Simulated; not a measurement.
# Run report: BaTiO3, single-point calculation (part 1 of 2)

The run: single-point calculation of BaTiO3 (slab, 20 atoms in the cell). Method and program: DFT PBEsol, scalar-relativistic, plane waves, PAW, no spin polarisation.

The structure derives from an entry of the Crystallography Open Database. It belongs to a series of runs on one base structure; here: (1 0 1) slab cut from the bulk. Figures and captions count atoms from 1; the log counts them from 0 in places.

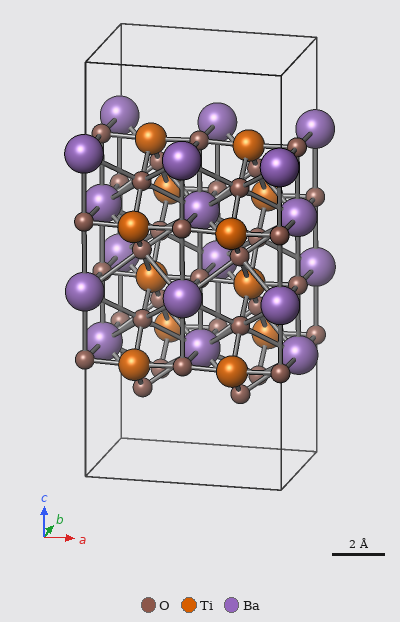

The input geometry (ball-and-stick view of the 2 × 1 repeat of the cell, with the vacuum cut short, seen slightly off an axis). An atom can appear more than once, as a periodic image.

**Input**
```yaml
crystal:
  lattice:
    - [3.9557416974, 0.0, 0.0]
    - [0.0, 5.6565311112, 0.0]
    - [0.0, 0.0, 24.8965564346]
  atoms:
    - { symbol: O, position: [0.5, 0.7373230455, 0.3012464804] }
    - { symbol: O, position: [0.5, 0.2318729829, 0.3024579206] }
    - { symbol: Ti, position: [0.5, 0.999304166, 0.3541533315] }
    - { symbol: Ba, position: [0.0, 0.4915540075, 0.3558760372] }
    - { symbol: O, position: [0.0, 0.9818492994, 0.3580332003] }
    - { symbol: O, position: [0.5, 0.2263755533, 0.4148199202] }
    - { symbol: O, position: [0.5, 0.7209254907, 0.4160313604] }
    - { symbol: Ti, position: [0.5, 0.4883566738, 0.4677267712] }
    - { symbol: Ba, position: [0.0, 0.9806065153, 0.4694494769] }
    - { symbol: O, position: [0.0, 0.4709018071, 0.4716066401] }
    - { symbol: O, position: [0.5, 0.715428061, 0.5283933599] }
    - { symbol: O, position: [0.5, 0.2099779984, 0.5296048002] }
    - { symbol: Ti, position: [0.5, 0.9774091816, 0.581300211] }
    - { symbol: Ba, position: [0.0, 0.4696590231, 0.5830229167] }
    - { symbol: O, position: [0.0, 0.9599543149, 0.5851800798] }
    - { symbol: O, position: [0.5, 0.2044805688, 0.6419667997] }
    - { symbol: O, position: [0.5, 0.6990305062, 0.64317824] }
    - { symbol: Ti, position: [0.5, 0.4664616893, 0.6948736508] }
    - { symbol: Ba, position: [0.0, 0.9587115308, 0.6965963565] }
    - { symbol: O, position: [0.0, 0.4490068227, 0.6987535196] }
basis:
  ecutwfc: 420
kpoints:
  mp_grid: { grid: [7, 5, 1] }
hamiltonian:
  xc: pbesol
scf:
  occupations: { method: gaussian, width: 0.05 }
output:
  forces: true
  stress: true
  eigenvalues: true
  write_density: true
  write_potential: true
  elf: true
  volumetric_format: npy
efield:
  axis: 3
  dipole_correction: true
  ramp_width: 0.04
```

Run on 2 threads of Intel Xeon @ 2.50GHz (Skylake/Cascade Lake), 192 GiB of memory available, shared host.

Run as:
```bash
dft run input.yaml --threads 2 --pin off --max-ram 5120MiB --backend cpu --events-out ev --progress --plain --runs-dir out
```

**Log**
```
Engine: dft, x86_64-unknown-linux-gnu
Pseudopotentials: kind: paw
Pseudopotential: O, paw, valence charge 6, recommended cutoff 420 eV (normal), O.paw
Pseudopotential: Ti, paw, valence charge 12, recommended cutoff 420 eV (normal), Ti.paw
Pseudopotential: Ba, paw, valence charge 10, recommended cutoff 420 eV (normal), Ba.paw
Functional definition: PBEsol
  exchange = pbesol_x
  correlation = pbesol_c
Crystal: 20 atoms, lattice volume = 557.080 Å³
Basis set: ecut = 420 eV, 10917 PW (Γ), exchange–correlation on 54×80×360 points (8 copies of the dense FFT grid, shifted against one another)
Bands: 100, of which v1, the nominal top of the filled ones, is band 80 counted from 1 (79 counted from 0)
Symmetry: 2 space group operations
Space group: Pm (ITA 6), of the structure as read, at distance tolerance 8.2e-5 Å
k-points: 12 of 35 (time reversal used)
Non-local potential: O, projectors of the file, l = 0: 2, l = 1: 2, l = 2: 1
Non-local potential: Ti, projectors of the file, l = 0: 3, l = 1: 2, l = 2: 3, l = 3: 1
Non-local potential: Ba, projectors of the file, l = 0: 3, l = 1: 2, l = 2: 2, l = 3: 2
PAW form: soft (Blöchl's): semilocal exchange-correlation on the pseudo side does not see the compensation charge
PAW frozen core: O, regenerated for the run's functional, and the local potential with it (the file was generated under x = pbe(κ = 0.804, μ = 0.2195149727645171), c = pbe(β = 0.06672455060314922))
PAW frozen core: Ti, regenerated for the run's functional, and the local potential with it (the file was generated under x = pbe(κ = 0.804, μ = 0.2195149727645171), c = pbe(β = 0.06672455060314922))
PAW frozen core: Ba, regenerated for the run's functional, and the local potential with it (the file was generated under x = pbe(κ = 0.804, μ = 0.2195149727645171), c = pbe(β = 0.06672455060314922))
PAW one-centre angular grid: O, 110 points (default); XC on 64 Gauss nodes
PAW one-centre angular grid: Ti, 590 points (default); XC on 64 Gauss nodes
PAW one-centre angular grid: Ba, 194 points (default); XC on 64 Gauss nodes
Initial density: superposition of atomic densities (neutral atoms: chi_scale 0, normalization atom), corrected by the library's trained network
Initial wavefunctions: pseudopotential atomic-orbital guess
Functional: x = pbesol(κ = 0.804, μ = 0.12345679012345678), c = pbesol(β = 0.046)
SCF iter   1: F=—  HF=-40100.560838 eV  |F-HF|=—  |Δ(HF+E_count)|=         —  Δρ=1.18e-2  dr2=3.57e0  ethr=1.77e-3  p=0.624 e·Å  D=2.03e-1 V/Å  ΔV_dip=-5.05 eV  dr2_dipole=2.38e0  V_vac-E_F(+/−)=3.29/8.34 eV  ⟨swp⟩=9.8  Hψ=6464  notcnv=0  defer=22
efield: sawtooth ramp at fractional position 0.9800 (placed from the atoms, in the widest stretch of the axis that holds none; the zero of the levels goes with the place), width 0.0400; the density the first Hamiltonian is built on has a dipole p = 0.624 e·Å; the dipole correction subtracts the counter field D = 2.03e-1 V/Å, which shifts the + side's vacuum level by -5.05 eV against the − side's; the planar-averaged density in the ramp window peaks in size at 5.1e-5 e/Å³
preconditioner: auto → LDOS  [metal: Δε(μ)=0.010 eV  Ē_g=10.141 eV  σ=0.050 eV  W_gap=0.11  n_scr=108 (ndim 8)  ℏωp=17.2 eV  f_vac=0.489  D(μ)=16.15/eV (n_scr^D=120)  β→1.0]
SCF iter   2: F=—  HF=-40100.914797 eV  |F-HF|=—  |Δ(HF+E_count)|=   3.54e-1  Δρ=3.03e-2  dr2=3.03e1  ethr=1.77e-3  p=0.694 e·Å  D=2.26e-1 V/Å  ΔV_dip=-5.62 eV  dr2_dipole=2.17e1  V_vac-E_F(+/−)=2.91/8.53 eV  ⟨swp⟩=2.8  Hψ=2211  notcnv=0  defer=144  recentre
SCF iter   3: F=—  HF=-40100.405420 eV  |F-HF|=—  |Δ(HF+E_count)|=   5.09e-1  Δρ=3.95e-3  dr2=9.23e-1  ethr=1.77e-3  p=0.651 e·Å  D=2.11e-1 V/Å  ΔV_dip=-5.26 eV  dr2_dipole=6.44e-1  V_vac-E_F(+/−)=3.18/8.44 eV  ⟨swp⟩=2.9  Hψ=1891  notcnv=0  defer=127
SCF iter   4: F=—  HF=-40100.394973 eV  |F-HF|=—  |Δ(HF+E_count)|=   1.04e-2  Δρ=4.87e-3  dr2=3.57e-1  ethr=5.77e-4  p=0.668 e·Å  D=2.17e-1 V/Å  ΔV_dip=-5.41 eV  dr2_dipole=1.50e-1  V_vac-E_F(+/−)=3.12/8.53 eV  ⟨swp⟩=2.0  Hψ=1464  notcnv=0  defer=143
SCF iter   5: F=—  HF=-40100.384010 eV  |F-HF|=—  |Δ(HF+E_count)|=   1.10e-2  Δρ=2.73e-3  dr2=1.58e-1  ethr=2.23e-4  p=0.673 e·Å  D=2.19e-1 V/Å  ΔV_dip=-5.44 eV  dr2_dipole=9.02e-2  V_vac-E_F(+/−)=3.11/8.55 eV  ⟨swp⟩=2.0  Hψ=1549  notcnv=0  defer=143
SCF iter   6: F=—  HF=-40100.382967 eV  |F-HF|=—  |Δ(HF+E_count)|=   1.04e-3  Δρ=1.75e-3  dr2=4.85e-2  ethr=9.88e-5  p=0.677 e·Å  D=2.20e-1 V/Å  ΔV_dip=-5.48 eV  dr2_dipole=2.30e-2  V_vac-E_F(+/−)=3.11/8.59 eV  ⟨swp⟩=1.8  Hψ=1303  notcnv=0  defer=143
SCF iter   7: F=—  HF=-40100.382674 eV  |F-HF|=—  |Δ(HF+E_count)|=   2.93e-4  Δρ=8.81e-4  dr2=9.01e-3  ethr=3.03e-5  p=0.678 e·Å  D=2.20e-1 V/Å  ΔV_dip=-5.48 eV  dr2_dipole=1.67e-3  V_vac-E_F(+/−)=3.12/8.60 eV  ⟨swp⟩=1.7  Hψ=1178  notcnv=0  defer=143
SCF iter   8: F=—  HF=-40100.383098 eV  |F-HF|=—  |Δ(HF+E_count)|=   4.24e-4  Δρ=1.08e-3  dr2=1.51e-2  ethr=5.63e-6  p=0.677 e·Å  D=2.20e-1 V/Å  ΔV_dip=-5.48 eV  dr2_dipole=5.72e-3  V_vac-E_F(+/−)=3.12/8.60 eV  ⟨swp⟩=2.1  Hψ=1602  notcnv=0  defer=143
SCF iter   9: F=—  HF=-40100.382748 eV  |F-HF|=—  |Δ(HF+E_count)|=   3.50e-4  Δρ=4.61e-4  dr2=4.47e-3  ethr=5.63e-6  p=0.678 e·Å  D=2.20e-1 V/Å  ΔV_dip=-5.48 eV  dr2_dipole=1.35e-3  V_vac-E_F(+/−)=3.12/8.60 eV  ⟨swp⟩=1.8  Hψ=1132  notcnv=0  defer=143
SCF iter  10: F=—  HF=-40100.382718 eV  |F-HF|=—  |Δ(HF+E_count)|=   2.92e-5  Δρ=3.57e-4  dr2=1.05e-3  ethr=2.80e-6  p=0.678 e·Å  D=2.20e-1 V/Å  ΔV_dip=-5.48 eV  dr2_dipole=4.06e-5  V_vac-E_F(+/−)=3.12/8.60 eV  ⟨swp⟩=1.3  Hψ=1191  notcnv=0  defer=143
SCF iter  11: F=—  HF=-40100.382738 eV  |F-HF|=—  |Δ(HF+E_count)|=   1.95e-5  Δρ=2.37e-4  dr2=4.50e-4  ethr=6.55e-7  p=0.678 e·Å  D=2.20e-1 V/Å  ΔV_dip=-5.48 eV  dr2_dipole=6.35e-7  V_vac-E_F(+/−)=3.12/8.60 eV  ⟨swp⟩=1.9  Hψ=1323  notcnv=0  defer=143
SCF iter  12: F=—  HF=-40100.382753 eV  |F-HF|=—  |Δ(HF+E_count)|=   1.47e-5  Δρ=1.92e-4  dr2=3.04e-4  ethr=2.81e-7  p=0.677 e·Å  D=2.20e-1 V/Å  ΔV_dip=-5.48 eV  dr2_dipole=1.39e-6  V_vac-E_F(+/−)=3.12/8.60 eV  ⟨swp⟩=1.8  Hψ=1243  notcnv=0  defer=143
SCF iter  13: F=—  HF=-40100.382791 eV  |F-HF|=—  |Δ(HF+E_count)|=   3.80e-5  Δρ=1.18e-4  dr2=1.15e-4  ethr=1.90e-7  p=0.677 e·Å  D=2.20e-1 V/Å  ΔV_dip=-5.47 eV  dr2_dipole=2.87e-6  V_vac-E_F(+/−)=3.13/8.60 eV  ⟨swp⟩=2.0  Hψ=1200  notcnv=0  defer=143
SCF iter  14: F=—  HF=-40100.382799 eV  |F-HF|=—  |Δ(HF+E_count)|=   7.88e-6  Δρ=7.11e-5  dr2=4.35e-5  ethr=7.22e-8  p=0.676 e·Å  D=2.20e-1 V/Å  ΔV_dip=-5.47 eV  dr2_dipole=3.64e-6  V_vac-E_F(+/−)=3.13/8.60 eV  ⟨swp⟩=2.0  Hψ=1469  notcnv=0  defer=143
SCF iter  15: F=—  HF=-40100.382567 eV  |F-HF|=—  |Δ(HF+E_count)|=   2.32e-4  Δρ=4.45e-5  dr2=1.32e-5  ethr=2.72e-8  p=0.676 e·Å  D=2.20e-1 V/Å  ΔV_dip=-5.47 eV  dr2_dipole=6.49e-9  V_vac-E_F(+/−)=3.13/8.60 eV  ⟨swp⟩=2.2  Hψ=1668  notcnv=0  defer=143
SCF iter  16: F=—  HF=-40100.382570 eV  |F-HF|=—  |Δ(HF+E_count)|=   3.61e-6  Δρ=3.02e-5  dr2=6.40e-6  ethr=8.24e-9  p=0.677 e·Å  D=2.20e-1 V/Å  ΔV_dip=-5.47 eV  dr2_dipole=9.92e-9  V_vac-E_F(+/−)=3.13/8.60 eV  ⟨swp⟩=2.1  Hψ=1759  notcnv=0  defer=143
SCF iter  17: F=—  HF=-40100.382572 eV  |F-HF|=—  |Δ(HF+E_count)|=   1.48e-6  Δρ=1.40e-5  dr2=2.16e-6  ethr=4.00e-9  p=0.677 e·Å  D=2.20e-1 V/Å  ΔV_dip=-5.47 eV  dr2_dipole=7.42e-7  V_vac-E_F(+/−)=3.13/8.60 eV  ⟨swp⟩=2.2  Hψ=1719  notcnv=0  defer=143
SCF iter  18: F=—  HF=-40100.382572 eV  |F-HF|=—  |Δ(HF+E_count)|=   4.06e-7  Δρ=9.83e-6  dr2=1.66e-6  ethr=1.35e-9  p=0.677 e·Å  D=2.20e-1 V/Å  ΔV_dip=-5.47 eV  dr2_dipole=7.84e-7  V_vac-E_F(+/−)=3.13/8.60 eV  ⟨swp⟩=1.9  Hψ=1471  notcnv=0  defer=143
SCF iter  19: F=—  HF=-40100.382572 eV  |F-HF|=—  |Δ(HF+E_count)|=   8.92e-8  Δρ=8.55e-6  dr2=1.04e-6  ethr=1.04e-9  p=0.677 e·Å  D=2.20e-1 V/Å  ΔV_dip=-5.47 eV  dr2_dipole=4.29e-7  V_vac-E_F(+/−)=3.13/8.60 eV  ⟨swp⟩=1.9  Hψ=1130  notcnv=0  defer=143
SCF iter  20: F=—  HF=-40100.382572 eV  |F-HF|=—  |Δ(HF+E_count)|=   1.28e-7  Δρ=3.50e-6  dr2=1.60e-7  ethr=6.47e-10  p=0.677 e·Å  D=2.20e-1 V/Å  ΔV_dip=-5.47 eV  dr2_dipole=3.98e-8  V_vac-E_F(+/−)=3.13/8.60 eV  ⟨swp⟩=1.8  Hψ=1179  notcnv=0  defer=143
SCF iter  21: F=-40100.382573 eV  HF=-40100.382573 eV  |F-HF|=4.83e-8  |Δ(HF+E_count)|=   3.78e-8  Δρ=2.78e-6  dr2=8.50e-8  ethr=6.25e-11  p=0.677 e·Å  D=2.20e-1 V/Å  ΔV_dip=-5.47 eV  dr2_dipole=1.16e-8  V_vac-E_F(+/−)=3.13/8.60 eV  ⟨swp⟩=22.4  Hψ=11403  notcnv=0
WARN: efield: at this solve's end the planar-averaged density reaches 1.23e-5 e/Å³ inside the ramp window [0.9398, 0.0602] (bound 1e-5 e/Å³); the window's nearer edge stands 6.00 Å from this solve's nearest atom along the axis. Its work functions, free energy, forces, stress, dipole, levels and responses can be off, and this figure does not tell by how much. A short vacuum, a low `basis.ecutwfc` or `basis.ecutrho_ratio` and negative occupations (`scf.occupations.method`) can put density there. See the manual's quickstart, § The vacuum guard
SCF 1 converged in 21 iterations: F = -40100.382573 eV  dr2 = 8.50e-8
  greatest PAW one-centre occupation: 0.999 electrons in one spin orbital (limit 2), on the Ti atom at site 7 (counted from 0), in its partial waves of l = 0
```

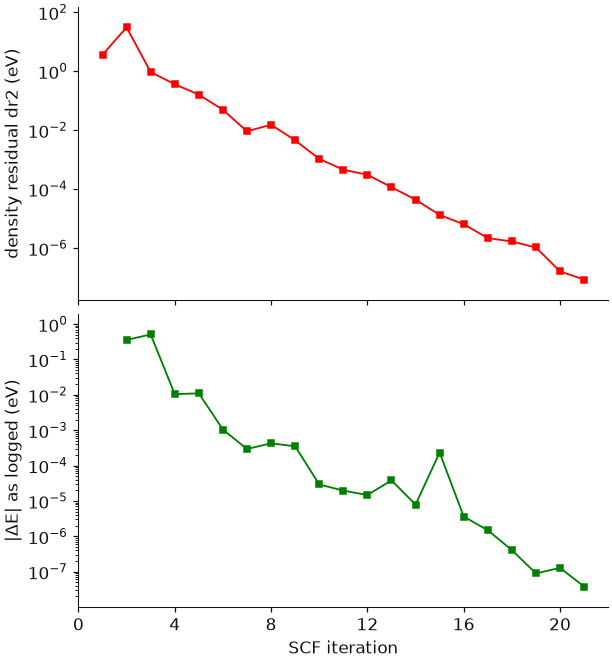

Convergence of the self-consistent field: density residual dr2 and size of the energy change against the SCF iteration. The residual comes down, with one marked jump up, by a factor of about 8, at step 2.

```
WARN: The output density's exchange-correlation potential varies sharply where the density is thin. Do not read a vacuum level from v_tot or v_xc, or from such a field of the output density. On a cell that repeats whose density bears no net charge and no dipole along the vacuum's axis use v_es (v_loc + v_h of the components); under efield.dipole_correction with no amplitude use v_es + v_field, which holds any external_charges[].barrier, or the levels of the report's work_function block, which leave it out; under a non-zero efield.amplitude the vacuum is tilted and has no level; on a cell that repeats and bears such a dipole with no correction it is tilted too, and efield.dipole_correction with no amplitude gives each side of its ramp a level where efield: is served; in a cell that repeats whose density bears a net charge (total_charge, or a fill off its count) it is curved and has none; of a slab under crystal.periodic whose density bears no net charge use v_es, which has a level on each side, short of where the two are joined; of another it falls or rises all the way out and has none; of a slab beside external_charges read slab_vacuum_level instead, which it has where they leave it neutral. The grid or the basis barely resolves most such structure, and the values can differ between equally converged runs; as a rule a tighter scf.convergence.dr2_threshold does not remove it. Where the density itself ripples (under the LDA too) a higher basis.ecutwfc lessens it. The files hold the spikes' plane waves up to the density's cutoff. Files: v_tot_of_output_density and the like, and their columns of v_z.tsv (output.write_potential); v_xc_of_output_density and the like, and their columns of v_comp_z.tsv (output.write_potential_components). Measured: with its Gaussian average of σ = 0.25 Å subtracted twice, the exchange-correlation potential is over 0.1 eV at 298 of the grid points where the equally averaged density (valence and model cores) is under 1e-3 e/Å³, and 0.245 eV at the most among them, at an averaged density of 5.3e-7 e/Å³. The input density's (outcome.potential() and, of a run that writes arrays, v_tot and v_xc) is over 0.1 eV, so measured, at 563 points of its own thin density, 0.174 eV at the most. See output.write_potential in the manual, Limitations
SCF converged after 21 iterations
Free energy (F): -40100.382573 eV
Harris-Foulkes:  -40100.382573 eV  (|F-HF|=4.83e-8)
Internal energy: -40100.350993 eV  (E = F + TS)
E sigma→0 (E₀):  -40100.366783 eV
Entropy (-TS):   -0.031580 eV (-1.579 meV/atom)
Fermi energy:    2.209880 eV
Dipole field:    D = 0.219698 V/Å  (p = 0.676367 e·Å, saw-weighted, corrected)
Work function:   Φ+ = 3.1262 eV   Φ− = 8.5962 eV
Levels:          The Fermi level and band energies are counted from a zero that moves with the ramp; work functions are not
Vacuum region:   at the solve's end the planar-averaged density reaches 1.23e-5 e/Å³ inside the ramp window [0.9398, 0.0602] (bound 1e-5 e/Å³)
```

Timing: the PBEsol single point behind this (20 atoms in its input) took 2.1 min of wall time on 2 threads of Intel Xeon Platinum 8259CL (Skylake/Cascade Lake). The machine was shared, so the time is rough. The program was a development build.
